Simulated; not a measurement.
# The crystal structure of BaZrS₃

BaZrS₃ in the orthorhombic space group Pnma; a = 7.026 Å, b = 9.835 Å and c = 6.854 Å. The picture shows the structure after relaxing cell and atoms with LDA.

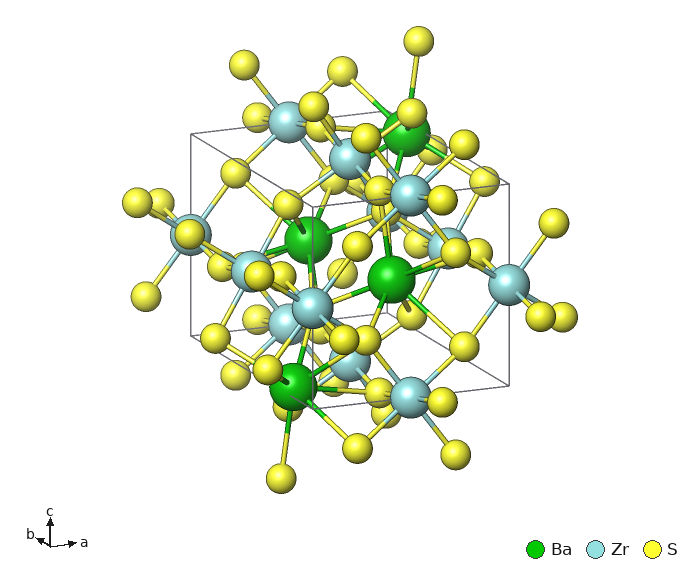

The frame is the conventional cell. Atoms beyond the cell are drawn where they complete the neighbours of those inside.

Each Ba has eight S neighbours, four at 3.09–3.13 Å and four at 3.31–3.35 Å. Around each Zr lie six S, at the corners of an octahedron, 2.50–2.52 Å away. The ZrS₆ octahedra share corners with one another. Taken together, the bonds run through the whole crystal in three dimensions.

With 4 formula units in a cell of 473.6 Å³ the density is 4.55 g/cm³.

Cost of the run (cell relaxation, LDA, BaZrS3, 20 atoms, k-mesh 4×4×4, cutoff 420 eV): 11 s of wall time on 1 × NVIDIA GB200 (shared by up to 2 runs) with 16 threads of Arm Neoverse V2, shared host.
